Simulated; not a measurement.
**Energy of MnNi$_{3}$ along a strain of the cell**

System: MnNi$_{3}$ (4 atoms in the cell).
Method: Kohn-Sham DFT of a periodic cell, PBEsol, all-electron LAPW, scalar-relativistic, spin-polarised.

The 5 runs differ only in the geometry, by a strain of the cell at fixed fractional positions. Against run 3, the strain is εzz = η. The structure derives from an entry of the Crystallography Open Database.

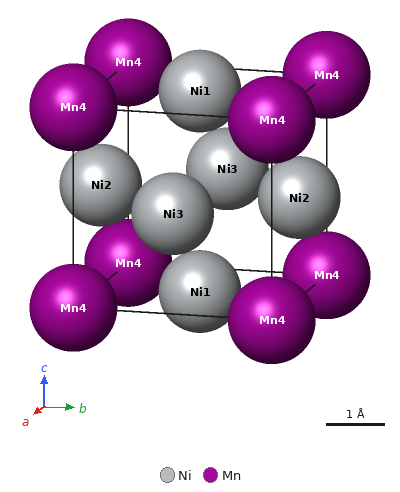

Figure 1. The structure of run 3 (spheres-only view of the cell of the calculation, seen slightly off an axis; atoms are numbered from 1 in the order of the input). An atom can appear more than once, as a periodic image.

## Input of run 3
```yaml
crystal:
  lattice:
    - [3.593, 0.0, 0.0]
    - [0.0, 3.593, 0.0]
    - [0.0, 0.0, 3.593]
  atoms:
    - { symbol: Ni, position: [0.5, 0.5, 0.0], spin: 1.0 }
    - { symbol: Ni, position: [0.5, 0.0, 0.5], spin: 1.0 }
    - { symbol: Ni, position: [0.0, 0.5, 0.5], spin: 1.0 }
    - { symbol: Mn, position: [0.0, 0.0, 0.0], spin: 4.0 }
kpoints:
  mp_grid: { grid: [7, 7, 7] }
scf:
  occupations: { method: fermi_dirac, width: 0.05 }
hamiltonian:
  xc: pbesol
  pseudopotentials: { kind: all_electron, lapw: { basis_error: 0.002 } }
magnetization:
  spin_polarized: true
output:
  forces: true
  stress: true
  eigenvalues: true
```

Command:
```bash
dft run input.yaml --threads 4 --pin off --max-ram 12288MiB --backend cpu --events-out ev --progress --plain --runs-dir out
```

Run 2 differs from it as follows:
```diff
-    - [0.0, 0.0, 3.593]
+    - [0.0, 0.0, 3.52114]
```

## Results, with one run withheld

```csv
run,strain parameter η (%),"free energy per atom, from the lowest run given (meV)",pressure (GPa)
1,−4.0000,0.00,−6.53
2,−2.0000,?,?
3,0.0000,24.20,−13.03
4,2.0000,46.12,−15.64
5,4.0000,73.61,−17.85
```

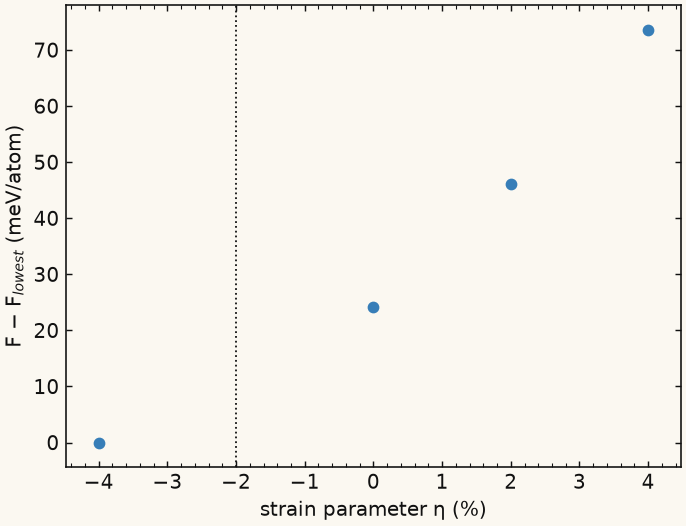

Figure 2. Free energy per atom of the runs given; the dotted line marks run 2.

Fit the runs given and predict run 2.

A quadratic polynomial in the coordinate, fitted to the 4 runs given, misses them by at most 0.21 meV per atom. With x = η − 0.5000, it reads F = 29.162 + 9.9941 x + 0.77949 x² (meV per atom). At run 2 it gives 9.05 meV per atom, and the run itself gives 8.60. The fit has no minimum inside this range.

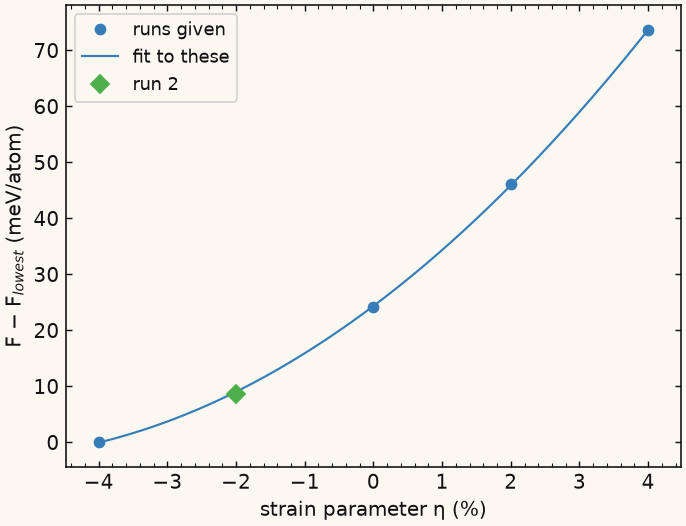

Figure 3. The fit and the withheld run.

## Output, shortened to warnings, some set-up lines, iterations and results (run 2)
```
Basis set: ecut = 279.8536901977538 eV, 461 PW (Γ), exchange–correlation at level 2
Symmetry: 16 space group operations
k-points: 40 of 343
Initial density: superposition of atomic densities (chi_scale 0.1, normalization cell)
[...]
SCF iter   1: F=—  HF=-155542.718994 eV  |F-HF|=—  |Δ(HF+E_count)|=         —  Δρ=2.83e-2 (↑2.83e-2 ↓2.74e-2)  dr2=1.61e-1  dr2_m=3.00e-1  M=4.710 μB ∫|m|=4.912 μB  β_m=0.30  …
SCF iter   2: F=—  HF=-155542.693653 eV  |F-HF|=—  |Δ(HF+E_count)|=   2.53e-2  Δρ=1.70e-2 (↑1.69e-2 ↓1.70e-2)  dr2=1.91e-2  dr2_m=1.15e-1  M=4.869 μB ∫|m|=5.120 μB  β_m=0.46  …
SCF iter   3: F=—  HF=-155542.758723 eV  |F-HF|=—  |Δ(HF+E_count)|=   6.51e-2  Δρ=1.20e-2 (↑1.20e-2 ↓1.15e-2)  dr2=1.35e-1  dr2_m=4.06e-2  M=4.544 μB ∫|m|=4.870 μB  β_m=0.41  …
SCF iter   4: F=—  HF=-155542.727297 eV  |F-HF|=—  |Δ(HF+E_count)|=   3.14e-2  Δρ=1.32e-3 (↑1.32e-3 ↓1.27e-3)  dr2=2.33e-3  dr2_m=2.11e-4  M=4.722 μB ∫|m|=5.099 μB  β_m=0.35  …
SCF iter   5: F=—  HF=-155542.728721 eV  |F-HF|=—  |Δ(HF+E_count)|=         —  Δρ=1.09e-3 (↑1.09e-3 ↓1.05e-3)  dr2=2.75e-3  dr2_m=6.25e-5  M=4.719 μB ∫|m|=5.101 μB  β_m=0.67  …
SCF iter   6: F=—  HF=-155542.729837 eV  |F-HF|=—  |Δ(HF+E_count)|=   1.12e-3  Δρ=6.00e-4 (↑6.00e-4 ↓5.33e-4)  dr2=7.52e-4  dr2_m=1.79e-5  M=4.730 μB ∫|m|=5.125 μB  β_m=0.80  …
SCF iter   7: F=—  HF=-155542.729833 eV  |F-HF|=—  |Δ(HF+E_count)|=   4.33e-6  Δρ=1.49e-4 (↑1.32e-4 ↓1.49e-4)  dr2=6.73e-5  dr2_m=1.70e-7  M=4.741 μB ∫|m|=5.146 μB  β_m=0.90  …
SCF iter   8: F=—  HF=-155542.729847 eV  |F-HF|=—  |Δ(HF+E_count)|=   1.47e-5  Δρ=8.08e-5 (↑6.40e-5 ↓8.08e-5)  dr2=1.55e-5  dr2_m=3.43e-7  M=4.743 μB ∫|m|=5.148 μB  β_m=0.77  …
SCF iter   9: F=—  HF=-155542.729846 eV  |F-HF|=—  |Δ(HF+E_count)|=   6.69e-7  Δρ=7.63e-5 (↑5.09e-5 ↓7.63e-5)  dr2=1.28e-5  dr2_m=1.87e-7  M=4.743 μB ∫|m|=5.148 μB  β_m=0.56  …
SCF iter  10: F=—  HF=-155542.729841 eV  |F-HF|=—  |Δ(HF+E_count)|=   5.60e-6  Δρ=3.35e-5 (↑2.50e-5 ↓3.35e-5)  dr2=2.89e-6  dr2_m=3.35e-8  M=4.743 μB ∫|m|=5.149 μB  β_m=0.78  …
SCF iter  11: F=—  HF=-155542.729840 eV  |F-HF|=—  |Δ(HF+E_count)|=   9.13e-7  Δρ=8.90e-6 (↑6.67e-6 ↓8.90e-6)  dr2=2.04e-7  dr2_m=3.14e-9  M=4.743 μB ∫|m|=5.149 μB  β_m=0.89  …
SCF iter  12: F=—  HF=-155542.729840 eV  |F-HF|=—  |Δ(HF+E_count)|=   6.03e-8  Δρ=1.28e-6 (↑1.28e-6 ↓8.99e-7)  dr2=4.28e-9  dr2_m=7.37e-11  M=4.744 μB ∫|m|=5.149 μB  β_m=0.78 …
SCF iter  13: F=-155542.729840 eV  HF=-155542.729840 eV  |F-HF|=6.00e-8  |Δ(HF+E_count)|=  3.49e-10  Δρ=3.00e-6 (↑2.09e-6 ↓3.00e-6)  dr2=1.81e-8  dr2_m=5.69e-10  M=4.744 μB …
SCF 1 converged in 13 iterations: F = -155542.729840 eV  dr2 = 1.81e-8
SCF converged after 13 iterations
Magnetization: 4.7436 μB (36.8718 up, 32.1282 down)
Absolute magnetization: 5.1489 μB (∫|ρ↑−ρ↓|)
Spin contamination: 0.1591 ħ² per cell (⟨S²⟩ above its minimum at these occupations)
Per-site moments (μB) at R_I (Å): [(0.5299683116724179, 1.2576782961413582), (0.5332498883602277, 1.2576782961413582), (0.5332498883602277, 1.2576782961413582), (3.1956740211942147, 1.2576782961413584)]
Free energy (F): -155542.729840 eV
Harris-Foulkes:  -155542.729840 eV  (|F-HF|=6.00e-8)
Internal energy: -155542.699046 eV  (E = F + TS)
E sigma→0 (E₀):  -155542.714443 eV
Entropy (-TS):   -0.030794 eV (-7.698 meV/atom)
Fermi energy:    17.670476 eV
--- Per-component energies (eV) ---
  E_band       = -1060.626694
  E_kinetic    = 157903.358204
  E_xc         = -6478.809540
  E_electrostatic = -306967.247710  (all electrons and nuclei)
  E_smearing   = -0.030794  (= −TS)
  E_closure    = 0.000000  (closes the sum)
  E_atoms      = -155508.997342  (free atoms, spherical and without spin; not in F)
  Σ components = -155542.729840   (vs F -155542.729840, Δ=0.00e0)
  Basis errors (estimates in eV, not in F): energy 4.4e-4 per atom: plane waves 3.8e-4 (2.0e-4 summed), levels above the bands 7.9e-117, relativity 7.0e-9, radial functions 6.5e-5, core shells 1.2e-8; eigenvalues (radial functions only) 1.8e-6; not estimated: angular momenta, meshes, grids; target …
--- Forces (eV/Å), atoms counted from 1 ---
  atom   1  Ni     0.00000000    -0.00000000    -0.00000000
  atom   2  Ni    -0.00000000    -0.00000000     0.00000000
  atom   3  Ni    -0.00000000     0.00000000     0.00000000
  atom   4  Mn     0.00000000     0.00000000     0.00000000
  max |Σ_I F_I| component: 1.35e-29 eV/Å
--- Stress (GPa, compression-positive) ---
      -10.797742      -0.000000      -0.000000
       -0.000000     -10.797742      -0.000000
       -0.000000      -0.000000      -8.436667
  P = ⅓ Tr σ = -10.0107 GPa (-100.107 kbar)
```

Run times: 5 timed runs behind this (PBEsol single point; inputs of 4 atoms) needed 19 to 40 s of wall time each (median 38 s), on 4 threads of Arm Neoverse N1. The hosts were shared, so the times are rough. The program was a development build.
